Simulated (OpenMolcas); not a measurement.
**V³⁺: multiconfigurational calculation**

V³⁺, among 6 point charges of −2 e at 1.95 Å, trigonal antiprism (D3d), axial distortion 0.97, whose field is part of the energies. Computed at this level: state-averaged CASSCF, active space 2 electrons in the shell 3d, basis ANO-RCC-VTZP, DKH2 scalar Hamiltonian, spin-orbit coupling by RASSI with atomic mean-field integrals (OpenMolcas).

**Input**
```
&GATEWAY
Coord
1

V 0.0 0.0 0.0
Basis=ANO-RCC-VTZP
Group=XYZ
NoMove
AngMom=0.0 0.0 0.0
AMFI
XField
3 Angstrom 0
0.000000 1.559253 1.170995 -2.000000
1.350353 -0.779627 1.170995 -2.000000
1.350353 0.779627 -1.170995 -2.000000
&SEWARD
&RASSCF
FileOrb=start.orb
Symmetry=1
Spin=3
nActEl=2 0 0
Inactive=3 6
Ras2=5 0
CIRoot=10 10 1
SDav=10
CIMx=300
Iter=120 100
PrWF=0.3
OrbListing=Nothing
MaxOrb=0
SupSym
1
15 4 5 6 7 8 12 13 14 15 16 17 18 19 20 21
0
LevShft=1.5
>>> COPY $Project.JobIph JOB001
&RASSCF
FileOrb=start.orb
Symmetry=1
Spin=1
nActEl=2 0 0
Inactive=3 6
Ras2=5 0
CIRoot=15 15 1
SDav=15
CIMx=300
Iter=120 100
PrWF=0.3
OrbListing=Nothing
MaxOrb=0
SupSym
1
15 4 5 6 7 8 12 13 14 15 16 17 18 19 20 21
0
LevShft=1.5
>>> COPY $Project.JobIph JOB002
&RASSI
NrOfJobIphs=2 10 15
1 2 3 4 5 6 7 8 9 10
1 2 3 4 5 6 7 8 9 10 11 12 13 14 15
IphNames
JOB001
JOB002
EJob
SpinOrbit
DIPRint=1.0
SOCoupling=1000.0
Subsets=2
Property=9
'ANGMOM' 1 'ANGMOM' 2 'ANGMOM' 3 'MLTPL  1' 1 'MLTPL  1' 2 'MLTPL  1' 3
'AMFI' 1 'AMFI' 2 'AMFI' 3
SOProperty=3
'ANGMOM' 1 'ANGMOM' 2 'ANGMOM' 3
```

The file start.orb holds starting orbitals from an earlier step. A driver script formed the levels outside the program, from RASSI's spin-orbit matrix and the active-space energies, averaged over the components of each term or state.

Launched with:
```bash
OMP_NUM_THREADS=1 MOLCAS_MEM=1689 MOLCAS_PROJECT=a pymolcas a.inp > a.log  # once for each step of the input, in one work folder
```

**Log (extracts)**
```
--- SEWARD ---
Basis set label: V.ANO-RCC...6S5P3D2F1G.

      Electronic valence basis set:
      ------------------
      Associated Effective Charge  23.000000 au
      Associated Actual Charge     23.000000 au
      Nuclear Model: Point charge

      Shell  nPrim  nBasis  Cartesian Spherical Contaminant
         s      21       6        X
         p      15       5        X
         d      10       3                 X
         f       6       2                 X
         g       4       1                 X
                  Relativistic Douglas-Kroll-Hess integrals:
                    - DKH order of Hamiltonian: 2
                    - DKH order of Properties : 0
                  Atomic mean-field integrals
--- RASSCF ---
Wave function specifications:
      -----------------------------

      Number of closed shell electrons          18
      Number of electrons in active shells       2
      Max number of holes in RAS1 space          0
      Max nr of electrons in RAS3 space          0
      Number of inactive orbitals                9
      Number of active orbitals                  5
      Number of secondary orbitals              45
      Spin quantum number                      1.0
      State symmetry                             1
Orbital specifications:
      -----------------------

      Symmetry species                           1   2
                                                ag  au
      Frozen orbitals                            0   0
      Inactive orbitals                          3   6
      Active orbitals                            5   0
      RAS1 orbitals                              0   0
      RAS2 orbitals                              5   0
      RAS3 orbitals                              0   0
      Secondary orbitals                        22  23
      Deleted orbitals                           0   0
      Number of basis functions                 30  29
      Number of CSFs                            10
      Number of root(s) required                10
      Iter CI   SX   CI       RASSCF       Energy    max ROT     max BLB   max BLB  Level Ln srch  Step   QN
          iter iter root      energy       change     param      element    value   shift minimum  type update
 Nr of preliminary CI iterations:   1
        1   1   11    0  -955.97481226    0.00E+00   1.50E-01*   6  12 2 -3.33E-01*  0.88   0.00    SX    NO
        2   1   10    0  -956.11836077   -1.44E-01*  5.07E-02    6  15 2 -6.43E-02*  0.96   0.00    SX    NO
        3   1   10    0  -956.13019776   -1.18E-02*  2.59E-02    3  11 1 -1.79E-02*  0.98   0.00    SX    NO
        4   1    9    0  -956.13287818   -2.68E-03* -1.27E-02    3  11 1 -8.20E-03*  0.99   0.00    SX    NO
        5   1    9    0  -956.13358143   -7.03E-04* -1.33E-02    3  11 1 -3.64E-03*  0.99   2.12    LS   YES
        6   1    8    0  -956.13385216   -2.71E-04* -3.00E-03    4  13 2  2.09E-03*  1.00   1.07    QN   YES
        7   1    8    0  -956.13387188   -1.97E-05* -2.68E-03    6  15 2  7.54E-04*  1.00   1.90    LS   YES
        8   1    7    0  -956.13387762   -5.74E-06* -9.04E-04    4  13 2 -4.52E-04*  1.00   1.01    QN   YES
        9   1    7    0  -956.13387924   -1.62E-06*  1.82E-04    4  13 2 -2.36E-04*  1.00   1.22    QN   YES
       10   1    6    0  -956.13387935   -1.09E-07* -3.10E-05    4  13 2 -6.60E-05   1.00   1.15    QN   YES
       11   1    5    0  -956.13387936   -5.94E-09   1.06E-05    6  15 2 -8.66E-06   1.00   1.17    QN   YES
      Convergence after 11 iterations
       12   1    5    0  -956.13387936   -2.95E-10   1.06E-05    3   9 1 -1.84E-06   1.00   1.17    QN   YES
      Natural orbitals and occupation numbers for root  1
      sym 1:   0.995570   0.995570  -0.000000   0.004430   0.004430
      Natural orbitals and occupation numbers for root  2
      sym 1:   0.022968  -0.000000   0.977032   0.022968   0.977032
      Natural orbitals and occupation numbers for root  3
      sym 1:   0.977031  -0.000000   0.977031   0.022969   0.022969
::    RASSCF root number  1 Total energy:   -956.17500432
::    RASSCF root number  2 Total energy:   -956.17370381
::    RASSCF root number  3 Total energy:   -956.17370381
::    RASSCF root number  4 Total energy:   -956.15255750
::    RASSCF root number  5 Total energy:   -956.14963154
::    RASSCF root number  6 Total energy:   -956.14963154
::    RASSCF root number  7 Total energy:   -956.12304636
::    RASSCF root number  8 Total energy:   -956.08566868
::    RASSCF root number  9 Total energy:   -956.07792303
::    RASSCF root number 10 Total energy:   -956.07792298
--- RASSCF ---
Wave function specifications:
      -----------------------------

      Number of closed shell electrons          18
      Number of electrons in active shells       2
      Max number of holes in RAS1 space          0
      Max nr of electrons in RAS3 space          0
      Number of inactive orbitals                9
      Number of active orbitals                  5
      Number of secondary orbitals              45
      Spin quantum number                      0.0
      State symmetry                             1
Orbital specifications:
      -----------------------

      Symmetry species                           1   2
                                                ag  au
      Frozen orbitals                            0   0
      Inactive orbitals                          3   6
      Active orbitals                            5   0
      RAS1 orbitals                              0   0
      RAS2 orbitals                              5   0
      RAS3 orbitals                              0   0
      Secondary orbitals                        22  23
      Deleted orbitals                           0   0
      Number of basis functions                 30  29
      Number of CSFs                            15
      Number of root(s) required                15
      Iter CI   SX   CI       RASSCF       Energy    max ROT     max BLB   max BLB  Level Ln srch  Step   QN
          iter iter root      energy       change     param      element    value   shift minimum  type update
 Nr of preliminary CI iterations:   1
        1   1    7    0  -956.06225593    0.00E+00   1.06E-02    6  14 1 -6.69E-03*  0.99   0.00    SX    NO
        2   1    9    0  -956.06279900   -5.43E-04*  5.54E-03    4  10 2 -5.21E-03*  0.98   0.00    SX    NO
        3   1    9    0  -956.06292355   -1.25E-04* -3.47E-03    4  10 2 -2.19E-03*  0.98   0.00    SX    NO
        4   1    8    0  -956.06296535   -4.18E-05*  2.18E-03    4  10 2 -1.11E-03*  0.98   0.00    SX    NO
        5   1    8    0  -956.06298119   -1.58E-05*  3.22E-03    6  14 1 -6.22E-04*  0.98   2.50    LS   YES
        6   1    7    0  -956.06299130   -1.01E-05* -5.38E-04    3  11 1 -2.25E-04*  0.98   1.14    QN   YES
        7   1    7    0  -956.06299184   -5.34E-07*  1.62E-04    3  11 1 -1.35E-04*  0.98   1.39    QN   YES
        8   1    6    0  -956.06299193   -9.27E-08*  3.57E-05    4  10 2  2.01E-05   0.98   1.12    QN   YES
        9   1    5    0  -956.06299193   -3.85E-09   1.17E-05    4  13 2  6.20E-06   0.98   1.24    QN   YES
      Convergence after  9 iterations
       10   1    5    0  -956.06299193   -4.32E-10   1.17E-05    3  11 1  3.34E-06   0.98   1.24    QN   YES
      Natural orbitals and occupation numbers for root  1
      sym 1:   0.000000   0.893984   0.893968   0.106032   0.106017
      Natural orbitals and occupation numbers for root  2
      sym 1:   0.013779   0.943460   0.839178   0.154816   0.048767
      Natural orbitals and occupation numbers for root  3
      sym 1:   0.042347   0.042349   0.814423   0.550452   0.550429
::    RASSCF root number  1 Total energy:   -956.10859922
::    RASSCF root number  2 Total energy:   -956.10859921
::    RASSCF root number  3 Total energy:   -956.10794457
::    RASSCF root number  4 Total energy:   -956.10395540
::    RASSCF root number  5 Total energy:   -956.10395537
::    RASSCF root number  6 Total energy:   -956.06918422
::    RASSCF root number  7 Total energy:   -956.06918422
::    RASSCF root number  8 Total energy:   -956.06508812
::    RASSCF root number  9 Total energy:   -956.05732812
::    RASSCF root number 10 Total energy:   -956.05525241
::    RASSCF root number 11 Total energy:   -956.05251016
::    RASSCF root number 12 Total energy:   -956.05251010
::    RASSCF root number 13 Total energy:   -956.03811234
::    RASSCF root number 14 Total energy:   -956.03811234
::    RASSCF root number 15 Total energy:   -955.91454321
--- RASSI ---
SPIN-FREE ENERGIES:
  (Shifted by EMIN (a.u.) =       -956.1750043232)

 SF State       Relative EMIN(au)   Rel lowest level(eV)    D:o, cm**(-1)      L_eff

     1             0.0000000000        0.0000000000              0.0000         2.9
     2             0.0013005095        0.0353886669            285.4288         3.0
     3             0.0013005171        0.0353888729            285.4305         3.0
     4             0.0224468185        0.6108090485           4926.5072         3.0
     5             0.0253727861        0.6904286827           5568.6829         3.0
     6             0.0253727877        0.6904287271           5568.6832         3.0
     7             0.0519579669        1.4138483053          11403.4556         3.0
    11             0.0664050998        1.8069748193          14574.2348         2.5
    12             0.0664051128        1.8069751728          14574.2377         2.5
    13             0.0670597577        1.8247889672          14717.9156         2.2
    14             0.0710489261        1.9333397699          15593.4369         2.7
    15             0.0710489538        1.9333405239          15593.4429         2.7
     8             0.0893356384        2.4309465625          19606.9063         1.1
     9             0.0970812895        2.6417164653          21306.8802         1.0
    10             0.0970813443        2.6417179573          21306.8923         1.0
    16             0.1058201043        2.8795117317          23224.8284         3.7
    17             0.1058201043        2.8795117317          23224.8284         3.7
    18             0.1099162046        2.9909722990          24123.8185         3.8
    19             0.1176762064        3.2021327053          25826.9420         4.0
    20             0.1197519123        3.2586155380          26282.5068         3.9
    21             0.1224941629        3.3332359785          26884.3612         4.0
    22             0.1224942258        3.3332376905          26884.3750         4.0
    23             0.1368919812        3.7250205751          30044.3171         3.5
    24             0.1368919834        3.7250206339          30044.3176         3.5
    25             0.2604611093        7.0875078467          57164.6059         0.7
     Dipole printing threshold changed to   1.00000000E+00
Eigenvalues of complex Hamiltonian:
   -----------------------------------
  (Shifted by EMIN (a.u.) =       -956.1750043232)

 SO State       Relative EMIN(au)   Rel lowest level(eV)    D:o, cm**(-1)     J-value

     1            -0.0004093673        0.0000000000              0.0000         2.0
     2            -0.0003743412        0.0009531079              7.6873         1.9
     3            -0.0003743387        0.0009531753              7.6879         1.9
     4             0.0004874324        0.0244031612            196.8248         2.5
     5             0.0004874334        0.0244031878            196.8250         2.5
     6             0.0015301525        0.0527770214            425.6754         2.9
     7             0.0015301585        0.0527771834            425.6767         2.9
     8             0.0020011738        0.0655941643            529.0526         2.6
     9             0.0023992178        0.0764254924            616.4132         3.0
    10             0.0224351665        0.6216314314           5013.7956         1.6
    11             0.0224351668        0.6216314393           5013.7957         1.6
    12             0.0224383454        0.6217179336           5014.4933         1.8
    13             0.0250167996        0.6918812466           5580.3986         2.9
    14             0.0251296230        0.6949513293           5605.1605         3.0
    15             0.0253957519        0.7021930632           5663.5690         3.1
    16             0.0253957536        0.7021931118           5663.5694         3.1
    17             0.0257098428        0.7107399137           5732.5040         3.0
    18             0.0257098431        0.7107399223           5732.5041         3.0
    19             0.0519904399        1.4258713906          11500.4283         2.8
    20             0.0520046702        1.4262586179          11503.5515         2.6
    21             0.0520046702        1.4262586182          11503.5516         2.6
    22             0.0663998729        1.8179720378          14662.9333         1.7
    23             0.0663998857        1.8179723871          14662.9362         1.7
    24             0.0670709645        1.8362333723          14810.2209         2.2
    25             0.0710064248        1.9433227022          15673.9546         2.0
    26             0.0710064524        1.9433234515          15673.9607         2.0
    27             0.0892997862        2.4411104240          19688.8834         1.5
    28             0.0893302800        2.4419402024          19695.5760         1.4
    29             0.0893302802        2.4419402074          19695.5760         1.4
    30             0.0966238078        2.6404072045          21296.3203         1.0
    31             0.0966736416        2.6417632512          21307.2576         1.2
    32             0.0971145725        2.6537615928          21404.0307         1.4
    33             0.0971146268        2.6537630717          21404.0427         1.4
    34             0.0975779479        2.6663706790          21505.7299         1.0
    35             0.0975779480        2.6663706836          21505.7299         1.0
    36             0.1058709759        2.8920354668          23325.8391         2.0
    37             0.1058709760        2.8920354708          23325.8392         2.0
    38             0.1099371852        3.0026826608          24218.2689         3.3
    39             0.1176846920        3.2135030610          25918.6501         2.8
    40             0.1197666565        3.2701562005          26375.5885         3.4
    41             0.1225039590        3.3446419967          26976.3570         3.7
Weights of the five most important spin-orbit-free states for each spin-orbit state.

 SO State  Total energy (au)           Spin-free states, spin, and weights
 -------------------------------------------------------------------------------------------------------
    1        -0.000409       1 1.0  0.8659    2 1.0  0.0663    3 1.0  0.0663    5 1.0  0.0006    6 1.0  0.0006
    2        -0.000374       1 1.0  0.8380    2 1.0  0.1577    4 1.0  0.0028    3 1.0  0.0006    5 1.0  0.0006
    3        -0.000374       1 1.0  0.8380    3 1.0  0.1577    4 1.0  0.0028    2 1.0  0.0006    6 1.0  0.0006
    4         0.000487       3 1.0  0.4982    2 1.0  0.4981    6 1.0  0.0020    1 1.0  0.0014    5 1.0  0.0002
    5         0.000487       2 1.0  0.4982    3 1.0  0.4981    5 1.0  0.0020    1 1.0  0.0014    6 1.0  0.0002
    6         0.001530       2 1.0  0.8403    1 1.0  0.1579    5 1.0  0.0009    6 1.0  0.0008    3 1.0  0.0001
    7         0.001530       3 1.0  0.8403    1 1.0  0.1579    6 1.0  0.0009    5 1.0  0.0008    2 1.0  0.0001
    8         0.002001       3 1.0  0.4991    2 1.0  0.4991    4 1.0  0.0014    5 1.0  0.0002    6 1.0  0.0002
    9         0.002399       3 1.0  0.4334    2 1.0  0.4334    1 1.0  0.1330   20 0.0  0.0001    5 1.0  0.0000
   10         0.022435       4 1.0  0.9873    5 1.0  0.0084    1 1.0  0.0020    7 1.0  0.0012    2 1.0  0.0006
   11         0.022435       4 1.0  0.9873    6 1.0  0.0084    1 1.0  0.0020    7 1.0  0.0012    3 1.0  0.0006
   12         0.022438       4 1.0  0.9857    5 1.0  0.0065    6 1.0  0.0065    2 1.0  0.0006    3 1.0  0.0006
```

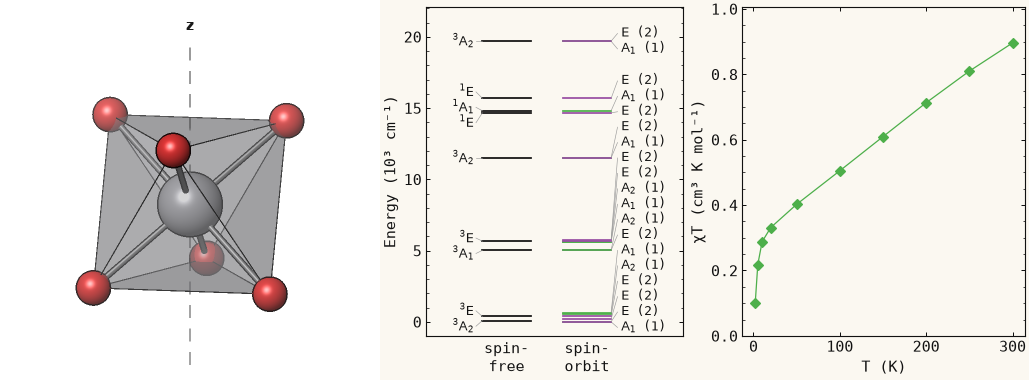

Fig. 1: V³⁺ (3d²) among 6 point charges of −2 e at 1.95 Å, arranged as: trigonal antiprism (D3d), axial distortion 0.97, with its levels and susceptibility. Labels give the representation in O, Td, D4 or D3 as the site allows (double group for half-integer spin) where it could be assigned and, in brackets, the degeneracy; spin-free states, where drawn, share the zero of the spin-orbit levels. Powder susceptibility by Van Vleck's formula. The ground level is A₁, non-degenerate, 100 % from states of spin multiplicity 3. The next level lies at 7.7 cm⁻¹ (E). The lowest spin-free state is ³A₂, from the free-ion F term; of the same spin there follow at 285 cm⁻¹ (³E), 4,930 cm⁻¹ (³A₁) and 5,570 cm⁻¹ (³E) above it. χT is 0.0996 cm³ K mol⁻¹ at 2 K and 0.896 at 300 K, an effective moment of 2.68 μB.

**Key numbers**

| quantity | value |
| --- | --- |
| outcome | converged |
| energy of the lowest spin-free term | −956.17500 hartree |
| energy of the lowest spin-orbit level | −956.17541 hartree |
| largest spread among components of a term | 0.0 cm⁻¹ |
| hardware | 1 thread of Arm Neoverse V2, 24 GiB of memory available, shared host |
| wall time | 26 s |

**Remarks**

Without dynamic correlation the splittings between terms come out too large, often by 20 to 50 %. Limits: point charges lack covalency, field too small at true ligand charges.
